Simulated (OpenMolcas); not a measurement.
# Multiconfigurational calculation for Ni³⁺

- system: Ni³⁺, among 5 point charges of −2.6 e at 1.78 Å, trigonal bipyramid (D3h), axial distortion 1.18, whose field is part of the energies.
- method: state-averaged SS-CASPT2, IPEA shift 0.25, imaginary shift 0.1 hartree, closed shells 3s 3p correlated, active space 7 electrons in the shell 3d, basis ANO-RCC-VDZP, DKH2 scalar Hamiltonian, spin-orbit coupling by RASSI with atomic mean-field integrals (OpenMolcas)

Input:
```
&GATEWAY
Coord
1

Ni 0.0 0.0 0.0
Basis=ANO-RCC-VDZP
Group=NoSym
NoMove
AngMom=0.0 0.0 0.0
AMFI
XField
5 Angstrom 0
1.780000 0.000000 0.000000 -2.600000
-0.890000 1.541525 0.000000 -2.600000
-0.890000 -1.541525 0.000000 -2.600000
0.000000 0.000000 2.100400 -2.600000
0.000000 0.000000 -2.100400 -2.600000
&SEWARD
&RASSCF
FileOrb=start.orb
Symmetry=1
Spin=4
nActEl=7 0 0
Inactive=9
Ras2=5
CIRoot=10 10 1
SDav=10
CIMx=300
Iter=120 100
PrWF=0.3
OrbListing=Nothing
MaxOrb=0
>>> COPY $Project.JobIph JOB001
&RASSCF
FileOrb=start.orb
Symmetry=1
Spin=2
nActEl=7 0 0
Inactive=9
Ras2=5
CIRoot=40 40 1
SDav=40
CIMx=300
Iter=120 100
PrWF=0.3
OrbListing=Nothing
MaxOrb=0
>>> COPY $Project.JobIph JOB002
&RASSI
NrOfJobIphs=2 10 40
1 2 3 4 5 6 7 8 9 10
1 2 3 4 5 6 7 8 9 10 11 12 13 14 15 16 17 18 19 20 21 22 23 24 25 26 27
28 29 30 31 32 33 34 35 36 37 38 39 40
IphNames
JOB001
JOB002
EJob
SpinOrbit
DIPRint=1.0
SOCoupling=1000.0
Subsets=2
Property=9
'ANGMOM' 1 'ANGMOM' 2 'ANGMOM' 3 'MLTPL  1' 1 'MLTPL  1' 2 'MLTPL  1' 3
'AMFI' 1 'AMFI' 2 'AMFI' 3
SOProperty=3
'ANGMOM' 1 'ANGMOM' 2 'ANGMOM' 3
>>> COPY JOB001 $Project.JobIph
&CASPT2
Multistate=10 1 2 3 4 5 6 7 8 9 10
NoMult
Frozen=5
IPEA=0.25
Imaginary=0.1
MaxIter=60
WThr=0.0 0.3 0.05
PrWF=0.5
NoMix
>>> COPY JOB002 $Project.JobIph
&CASPT2
Multistate=40 1 2 3 4 5 6 7 8 9 10 11 12 13 14 15 16 17 18 19 20 21 22
23 24 25 26 27 28 29 30 31 32 33 34 35 36 37 38 39 40
NoMult
Frozen=5
IPEA=0.25
Imaginary=0.1
MaxIter=60
WThr=0.0 0.3 0.05
PrWF=0.5
NoMix
```

The file start.orb holds starting orbitals from an earlier step. A driver script formed the levels outside the program, from RASSI's spin-orbit matrix and the CASPT2 energies (for multi-state variants, the effective Hamiltonian), averaged over the components of each term or state. The log and the time are those of the CASPT2 step.

Command:
```bash
OMP_NUM_THREADS=1 MOLCAS_MEM=1689 MOLCAS_PROJECT=a pymolcas a.inp > a.log  # once for each step of the input, in one work folder
```

Output (extracts):
```
--- CASPT2 ---
Orbital specifications:
      -----------------------

      Symmetry species                           1
                                                 a
      Frozen orbitals                            5
      Inactive orbitals                          4
      Active orbitals                            5
      Secondary orbitals                        20
      Deleted orbitals                           0
      Number of basis functions                 34
Type of calculation                        SS-CASPT2
      Fock operator                              state-specific
      IPEA shift                                 0.25
      Real shift                                 0.00
      Imaginary shift                            0.10
      The input orbitals will be transformed to quasi-canonical
Reference energy:       -1527.8669833102
      E2 (Non-variational):      -0.3738533384
      Shift correction:          -0.0000737440
      E2 (Variational):          -0.3739270823
      Total energy:           -1528.2409103925
      Residual norm:              0.0000000902
      Reference weight:           0.95003
      Contributions to the CASPT2 correlation energy
      Active & Virtual Only:         -0.1507243421
      One Inactive Excited:          -0.1658604972
      Two Inactive Excited:          -0.0572684990
Reference energy:       -1527.8568543563
      E2 (Non-variational):      -0.3757516961
      Shift correction:          -0.0000099868
      E2 (Variational):          -0.3757616829
      Total energy:           -1528.2326160392
      Residual norm:              0.0000000949
      Reference weight:           0.94906
      Contributions to the CASPT2 correlation energy
      Active & Virtual Only:         -0.1517651729
      One Inactive Excited:          -0.1666174477
      Two Inactive Excited:          -0.0573690755
::    CASPT2 Root  1     Total energy:  -1528.24091039
::    CASPT2 Root  2     Total energy:  -1528.23261604
::    CASPT2 Root  3     Total energy:  -1528.23256897
::    CASPT2 Root  4     Total energy:  -1528.23095652
::    CASPT2 Root  5     Total energy:  -1528.23095620
::    CASPT2 Root  6     Total energy:  -1528.20899424
::    CASPT2 Root  7     Total energy:  -1528.20937992
::    CASPT2 Root  8     Total energy:  -1528.14563597
::    CASPT2 Root  9     Total energy:  -1528.14563162
::    CASPT2 Root 10     Total energy:  -1528.13530317
--- CASPT2 ---
Orbital specifications:
      -----------------------

      Symmetry species                           1
                                                 a
      Frozen orbitals                            5
      Inactive orbitals                          4
      Active orbitals                            5
      Secondary orbitals                        20
      Deleted orbitals                           0
      Number of basis functions                 34
Type of calculation                        SS-CASPT2
      Fock operator                              state-specific
      IPEA shift                                 0.25
      Real shift                                 0.00
      Imaginary shift                            0.10
      The input orbitals will be transformed to quasi-canonical
Reference energy:       -1527.7629829656
      E2 (Non-variational):      -0.3811543378
      Shift correction:          -0.0000690765
      E2 (Variational):          -0.3812234142
      Total energy:           -1528.1442063798
      Residual norm:              0.0000003467
      Reference weight:           0.94883
      Contributions to the CASPT2 correlation energy
      Active & Virtual Only:         -0.1526542631
      One Inactive Excited:          -0.1705931682
      Two Inactive Excited:          -0.0579069066
Reference energy:       -1527.7629829654
      E2 (Non-variational):      -0.3810753837
      Shift correction:          -0.0000710442
      E2 (Variational):          -0.3811464279
      Total energy:           -1528.1441293933
      Residual norm:              0.0000008211
      Reference weight:           0.94889
      Contributions to the CASPT2 correlation energy
      Active & Virtual Only:         -0.1526729158
      One Inactive Excited:          -0.1705285941
      Two Inactive Excited:          -0.0578738738
::    CASPT2 Root  1     Total energy:  -1528.14420638
::    CASPT2 Root  2     Total energy:  -1528.14412939
::    CASPT2 Root  3     Total energy:  -1528.14388500
::    CASPT2 Root  4     Total energy:  -1528.14396475
::    CASPT2 Root  5     Total energy:  -1528.14180311
::    CASPT2 Root  6     Total energy:  -1528.14172571
::    CASPT2 Root  7     Total energy:  -1528.14162050
::    CASPT2 Root  8     Total energy:  -1528.14015586
::    CASPT2 Root  9     Total energy:  -1528.14015616
::    CASPT2 Root 10     Total energy:  -1528.12512810
::    CASPT2 Root 11     Total energy:  -1528.11019020
::    CASPT2 Root 12     Total energy:  -1528.11009984
::    CASPT2 Root 13     Total energy:  -1528.12203636
::    CASPT2 Root 14     Total energy:  -1528.12198827
::    CASPT2 Root 15     Total energy:  -1528.10549558
::    CASPT2 Root 16     Total energy:  -1528.10549102
::    CASPT2 Root 17     Total energy:  -1528.10453295
::    CASPT2 Root 18     Total energy:  -1528.10452913
::    CASPT2 Root 19     Total energy:  -1528.10447028
::    CASPT2 Root 20     Total energy:  -1528.10447533
::    CASPT2 Root 21     Total energy:  -1528.10821325
::    CASPT2 Root 22     Total energy:  -1528.10821884
::    CASPT2 Root 23     Total energy:  -1528.10646790
::    CASPT2 Root 24     Total energy:  -1528.09549675
::    CASPT2 Root 25     Total energy:  -1528.09775087
::    CASPT2 Root 26     Total energy:  -1528.09776012
::    CASPT2 Root 27     Total energy:  -1528.09226214
::    CASPT2 Root 28     Total energy:  -1528.09226102
::    CASPT2 Root 29     Total energy:  -1528.02868748
::    CASPT2 Root 30     Total energy:  -1528.02859614
```

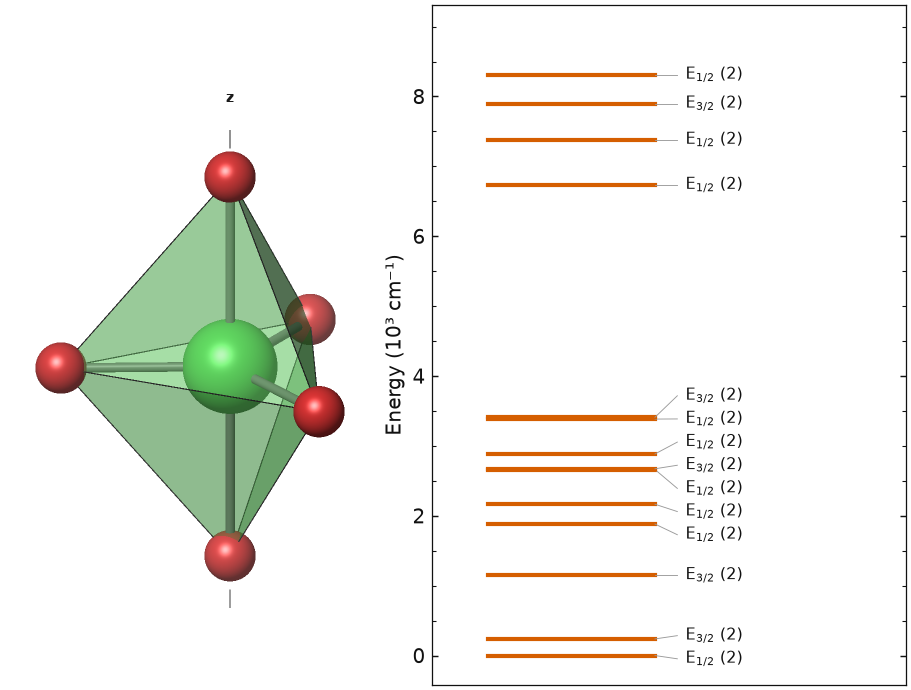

*Ni³⁺ (3d⁷) among 5 point charges of −2.6 e at 1.78 Å, arranged as: trigonal bipyramid (D3h), axial distortion 1.18, with its levels. Labels give the representation in O, Td, D4 or D3 as the site allows (double group for half-integer spin) where it could be assigned and, in brackets, the degeneracy; spin-free states, where drawn, share the zero of the spin-orbit levels.*

The ground level is E₁/₂, a Kramers doublet, 100 % from states of spin multiplicity 4. Its principal g values are 1.92, 5.86 and 5.86, easy-plane. The next level lies at 238 cm⁻¹ (E₃/₂).

Summary:

| quantity | value |
| --- | --- |
| outcome | converged |
| energy of the lowest spin-free term | −1528.24091 hartree |
| energy of the lowest spin-orbit level | −1528.24342 hartree |
| CASPT2 correlation energy | −0.3739 hartree |
| largest spread among components of a term | 84.6 cm⁻¹ |
| lowest reference weight | 0.943 |
| hardware | 1 thread of Arm Neoverse V2, 24 GiB of memory available, shared host |
| wall time | 3.8 s |

Remarks:

The components of ⁴E, which symmetry makes degenerate, are split by 85 cm⁻¹ in CASPT2. This is an artefact; the levels of such states rest on averages and are uncertain by about as much. Limits: point charges lack covalency, field too small at true ligand charges; small active space favours high spin, ground spin may be wrong.
